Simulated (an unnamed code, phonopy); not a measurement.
# ZrS2 (P-3m1): a volume series of phonon spectra, part 4 of 4

Which modes of ZrS2 drive its thermal expansion? The starting cell is a computed one from a database.

unnamed code; DFT LDA, scalar-relativistic, plane waves, PAW; PAW set soft_1.

So far. Step 14 (Lattice dynamics at this volume, V/V0 0.97): No mode is imaginary beyond numerical noise at the solved wavevectors. The highest zone-centre mode (no LO–TO term) moved by +1.3 % for a volume change of -3.0 %.

### 16. Lattice dynamics at this volume, V/V0 1.05

The same q-mesh and k-mesh are kept at every volume, so that much of their error can cancel in the differences.

Input file input.yaml:

```yaml
crystal:
  lattice:
    - [3.6190591435, 0.0, 0.0]
    - [-1.8095295718, 3.1341971561, 0.0]
    - [0.0, 0.0, 5.8590996667]
  atoms:
    - { symbol: Zr, position: [0.0, 0.0, 0.0] }
    - { symbol: S, position: [0.6666666667, 0.3333333333, 0.7534668891] }
    - { symbol: S, position: [0.3333333333, 0.6666666667, 0.2465331109] }
kpoints:
  mp_grid: { grid: [12, 12, 6] }
hamiltonian:
  xc: lda
  pseudopotentials: { kind: paw, paw: { folder: soft_1 }, xc_functional: pbe }
scf:
  occupations: { method: fixed }
  lower_state_search: "off"
output:
  eigenvalues: true
phonons:
  method: dfpt
  dielectric: true
  rigid_motions: translations
  qmesh: [3, 3, 2]
  temperatures: { t_max: 1000, t_step: 50 }
  qpath:
    path:
      - [[0.0, 0.0, 0.0], [0.5, 0.0, 0.0], [0.33333333, 0.33333333, 0.0], [0.0, 0.0, 0.0], [0.0, 0.0, 0.5], [0.5, 0.0, 0.5], [0.33333333, 0.33333333, 0.5], [0.0, 0.0, 0.5]]
      - [[0.5, 0.0, 0.5], [0.5, 0.0, 0.0]]
      - [[0.33333333, 0.33333333, 0.0], [0.33333333, 0.33333333, 0.5]]
    npoints: 10
```

Started as:

```bash
$ dft run input.yaml --threads 18 --pin off --max-ram 92160MiB --backend cuda --events-out ev --progress --plain --runs-dir out --max-vram 78GiB
```

Numbers of over 12 decimals in the logs are rounded to 6 here.

The log of the run:

```text
[...]
Crystal: 3 atoms, lattice volume = 66.459 Å³
Basis set: ecut = 420 eV, 1303 PW (Γ), exchange–correlation on 50×50×80 points (8 copies of the dense FFT grid, shifted against one another)
Bands: 16, of which v1, the nominal top of the filled ones, is band 12 counted from 1 (11 counted from 0)
Symmetry: 12 space group operations
k-points: 242 of 864 (irreducible under 2 space group operations, time reversal used)
[...]
ω (cm⁻¹)  modes    IR ((D/Å)²/amu)
[...]
optical modes at Γ + LO–TO along q̂ = [0.0000, 1.0000, 0.0000]:
      ω (cm⁻¹)  modes    IR ((D/Å)²/amu)
[...]
optical modes at Γ + LO–TO along q̂ = [0.0000, 0.0000, 1.0000]:
      ω (cm⁻¹)  modes    IR ((D/Å)²/amu)
        160.72      2            60.9583
        252.58      2             0.0000
        312.54      1             0.0000
        341.18      1             2.4254
--- Phonons (arbitrary-q DFPT): 6 irreducible q on the 3×3×2 mesh ---
[...]
interpolated dispersion: 94 rows × 9 modes
[...]
[key lines of the parts left out:]
SCF converged after 10 iterations
```

Run time: 33 s. Hardware: 1 × NVIDIA GB200 with 18 threads of Arm Neoverse V2, shared host; peak memory 2.6 GiB.

LO-TO term included. Phonon branches along the path, in cm⁻¹:

```csv
point,branch 1,branch 2,branch 3,branch 4,branch 5,branch 6,branch 7,branch 8,branch 9
Γ,0,0,0,161,253,253,312,322,324
M,51,120,184,194,246,249,272,324,325
K,64,177,177,238,238,244,299,299,312
Γ,0,0,0,161,253,253,312,322,324
A,23,23,40,165,165,252,252,312,342
L,47,123,180,195,244,248,275,318,327
H,61,177,177,238,238,243,299,299,313
A,23,23,40,165,165,252,252,312,342
jump to L,47,123,180,195,244,248,275,318,327
M,51,120,184,194,246,249,272,324,325
jump to K,64,177,177,238,238,244,299,299,312
H,61,177,177,238,238,243,299,299,313
```

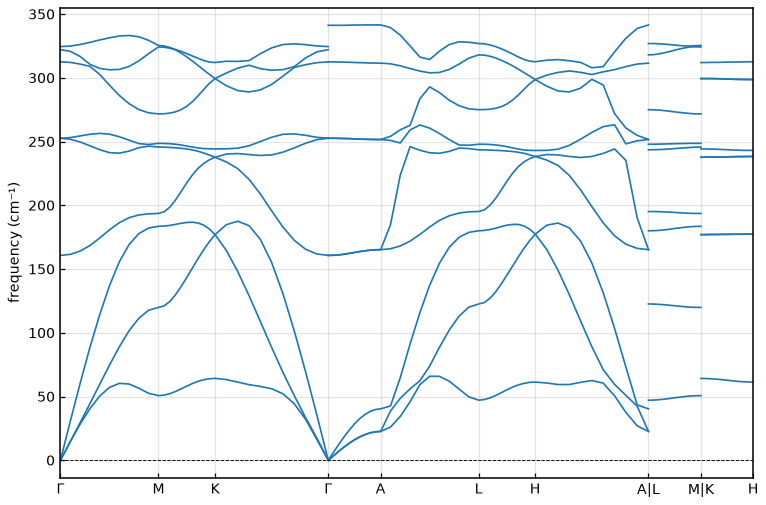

Phonon branches along the path.

No mode is imaginary beyond numerical noise at the solved wavevectors. The highest zone-centre mode (no LO–TO term) moved by -1.3 % for a volume change of +5.0 %.

### 17. How the modes move with volume

This step: DFT LDA, scalar-relativistic, plane waves, PAW; PAW set soft_1 (phonopy 4.10.0).

This step gave:

* share of modes with a negative Grüneisen parameter: 0.013

Mean Grüneisen, by row:

```csv
T (K),heat-capacity-weighted mean,root mean square
50,1.54,1.928
100,0.989,1.377
200,0.797,1.137
300,0.762,1.087
500,0.744,1.061
800,0.737,1.052
```

The mean mode Grueneisen parameter by wavenumber:

```csv
wavenumber (cm⁻¹),mean mode Grueneisen parameter
6,6.2
41,2.19
76,1.97
122,0.776
157,0.426
192,0.619
226,0.531
273,-0.125
308,0.433
342,0.448
```

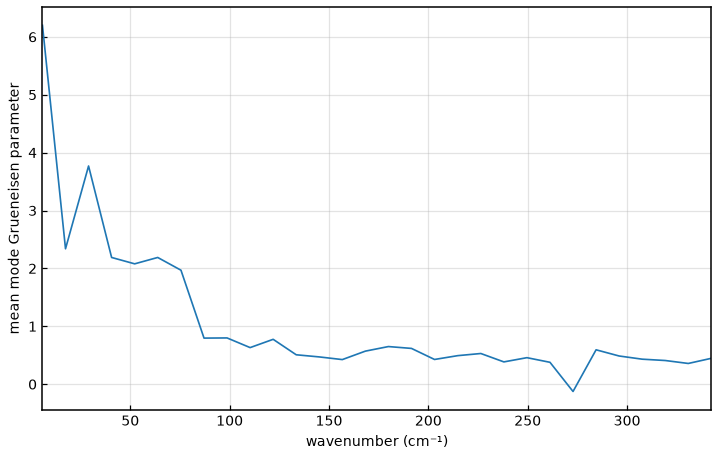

Mean mode Grueneisen parameter, plotted against wavenumber.

Volume series, by row:

```csv
V/V0,V (Å³/atom),pressure (GPa),E - E0 (meV/atom),gap (eV),zero-point energy (meV/atom),lowest on the path (cm⁻¹),highest at Gamma without the LO-TO term (cm⁻¹)
0.97,20.47,1.225,2.276,0.293,41.38,0,330.6
0.985,20.78,0.559,0.534,0.38,40.99,0,328.2
1,21.1,0.001,0,0.466,40.64,0,326.2
1.015,21.41,-0.465,0.474,0.55,40.34,0,324.5
1.03,21.73,-0.835,1.767,0.626,40.08,0,323.2
1.05,22.15,-1.196,4.467,0.716,39.8,0,322.1
```

Optical frequency at Gamma without the LO-TO term against V/V0:

```csv
V/V0,mode 4 (cm⁻¹),mode 6 (cm⁻¹),mode 8 (cm⁻¹),mode 9 (cm⁻¹)
0.9700,169,257,328,331
0.9850,167,256,324,328
1.0000,165,255,321,326
1.0150,164,254,318,325
1.0300,162,253,315,323
1.0500,161,253,313,322
```

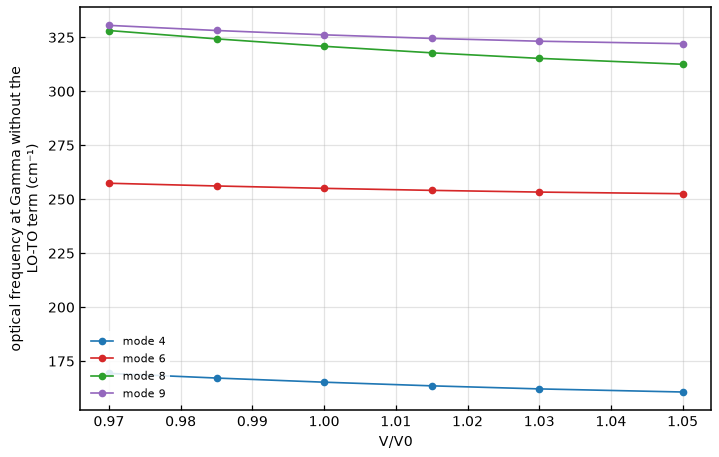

Optical frequency at Gamma without the LO-TO term against V/V0.

Grüneisen at points, by row, the first 40 of 41 rows:

```csv
point,branch,frequency (cm⁻¹),mode Grüneisen parameter
Γ,4,165.3,0.73
Γ,5,255.1,0.27
Γ,7,320.9,0.67
Γ,8,324.3,0
Γ,9,326.2,0.38
M,1,59.8,3.13
M,2,124.1,0.92
M,3,191.8,1
M,4,195.3,0.28
M,5,251,0.54
M,6,251.8,0.34
M,7,279,0.68
M,8,327.3,0.24
M,9,332.6,0.56
K,1,69.8,1.75
K,2,179.8,0.38
K,4,244.1,0.68
K,6,249.5,0.58
K,7,306.2,0.58
K,9,314.6,0.23
A,1,32.2,6.25
A,3,65.3,7.64
A,4,171.4,0.87
A,6,253,0.17
A,8,315.1,0.31
A,9,347.9,0.48
L,1,53.6,2.36
L,2,126.4,0.78
L,3,185.9,0.76
L,4,196.3,0.2
L,5,250.3,0.7
L,6,251.7,0.41
L,7,283.3,0.74
L,8,323.7,0.47
L,9,331.6,0.35
H,1,65.5,1.34
H,2,181,0.52
H,4,243.7,0.57
H,6,248.7,0.64
H,7,306.2,0.64
```

### 18. Quasi-harmonic fit by phonopy

This step gave:

- volume expansion coefficient at 300 K: 40.47 1e-6/K
- isothermal bulk modulus at 300 K: 30.98 GPa
- C_P at 300 K: 22.74 J/mol-atom/K
- Grüneisen parameter at 300 K: 0.717

Energy (each curve on its own zero) against volume; values in meV/atom:

```csv
volume (Å³/atom),static,F at 0 K,F at 300 K,F at 900 K
20.465,2.28,3.12,4.6,8.86
20.782,0.53,0.99,1.85,4.27
21.098,0,0.11,0.37,1.07
21.415,0.47,0.27,-0.03,-0.94
21.731,1.77,1.31,0.47,-1.9
22.153,4.47,3.73,2.26,-1.84
```

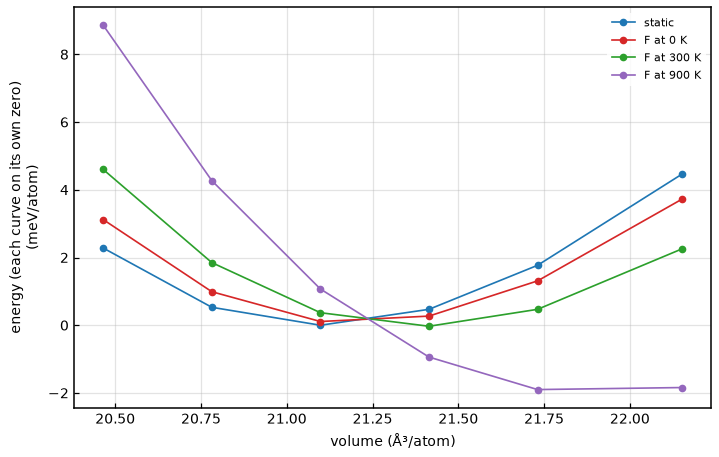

Energy (each curve on its own zero), plotted against volume.

Phonopy-qha, vinet fit of F(V) at each temperature; no electronic free energy. Qha vinet, by row:

```csv
T (K),fitted volume (Å³/atom),alpha_V (1e-6/K),B_T (GPa),C_P (J/mol-atom/K),Grueneisen
100,21.23,28.14,32.57,12.1,0.9656
150,21.26,34.35,32.16,17.27,0.8215
200,21.3,37.64,31.75,20.13,0.7661
250,21.34,39.44,31.36,21.75,0.7365
300,21.39,40.47,30.98,22.74,0.7169
350,21.43,41.07,30.64,23.38,0.702
400,21.48,41.4,30.31,23.82,0.6894
450,21.52,41.55,30.01,24.13,0.6783
500,21.56,41.57,29.73,24.37,0.6679
550,21.61,41.49,29.48,24.55,0.6581
600,21.65,41.33,29.25,24.7,0.6485
650,21.7,41.1,29.04,24.82,0.6392
700,21.74,40.81,28.86,24.92,0.63
750,21.79,40.46,28.69,25,0.621
800,21.83,40.07,28.55,25.07,0.612
850,21.88,39.64,28.44,25.13,0.6031
```

Table of volume expansion coefficient, phonopy-qha, Vinet by temperature:

```csv
temperature (K),"volume expansion coefficient, phonopy-qha, Vinet (1e-6/K)"
100,28.1
200,37.6
300,40.5
400,41.4
500,41.6
600,41.3
700,40.8
800,40.1
```

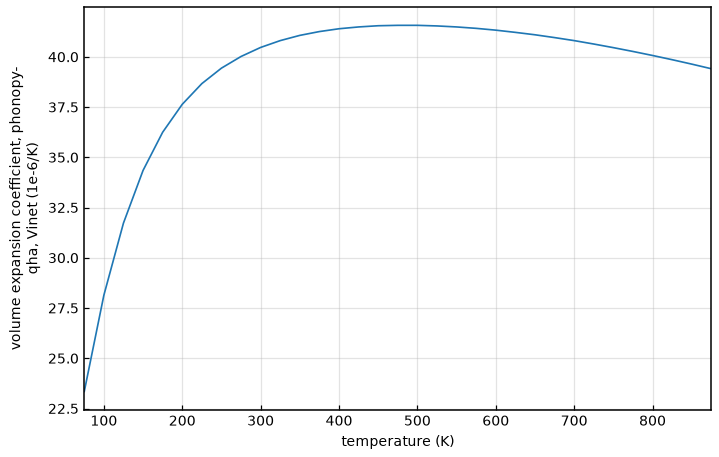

Volume expansion coefficient, phonopy-qha, Vinet against temperature.

The fit gives a volume expansion of 40.5 × 10⁻⁶/K at 300 K.

### 19. Results

* volume expansion coefficient at 300 K: 40.47 1e-6/K
* isothermal bulk modulus at 300 K: 30.98 GPa
* C_P at 300 K: 22.74 J/mol-atom/K
* Grüneisen parameter at 300 K: 0.717
* mean mode Grüneisen parameter at 300 K: 0.762

**Reading.** Near room temperature ZrS2 expands by 40.5 × 10⁻⁶/K in volume by LDA, with C_P = 22.7 J/(mol K) per mole of atoms and B_T = 31.0 GPa. C_P at room temperature is 91 % of the classical 3R an atom, so the stiffest modes are still partly frozen out. The heat-capacity-weighted Grüneisen parameter goes from 1.54 at 50 K to 0.737 at 800 K. Weighting γ by the density of states and each mode's heat capacity at 300 K, modes below 120 cm⁻¹ give about 51 % of the sum of γC that drives the expansion, those up to 230 cm⁻¹ 19 % and the rest 30 %. Among the labelled points γ is largest for branch 3 at A (65.3 cm⁻¹, 7.6) and smallest for branch 8 at Γ (324 cm⁻¹, 0). The interpolation has no quadrupole term, so branches near the zone centre are less sure, since this crystal has sites that are not centres of inversion. The PAW files were made for PBE and are used here under another functional, for which the program regenerates the frozen cores.

Comparison with the measured values:

```
              quantity  measured             LDA
lattice constant a (Å)     3.663  3.595 (-1.8 %)
lattice constant c (Å)     5.821  5.653 (-2.9 %)
```

Measured values from arxiv:2212.01429 (2022).

How well it matches: The lattice constant a is off by -1.8 %: a clear miss. The lattice constant c is off by -2.9 %: a clear miss. The grades are ours: good and fair within 0.7 and 1.5 % for the lattice constant a and 0.8 and 2 % for the lattice constant c. For lattice constants the calculation has a static lattice, without zero-point motion or thermal expansion.

[Logs are printed without paths, hosts, clocks, repeated set-up lines and the standing remarks that a program may print on its own settings, such as how far it seeks lower states.]

[Hosts, paths, dates, database ids (printed as entryN), source tags and the programs' standing remarks are cut or masked in the printed files.]

[A step with changed settings may run another functional than the one named; its input shows which.]

[Of the runs on displaced cells, only some may be shown.]
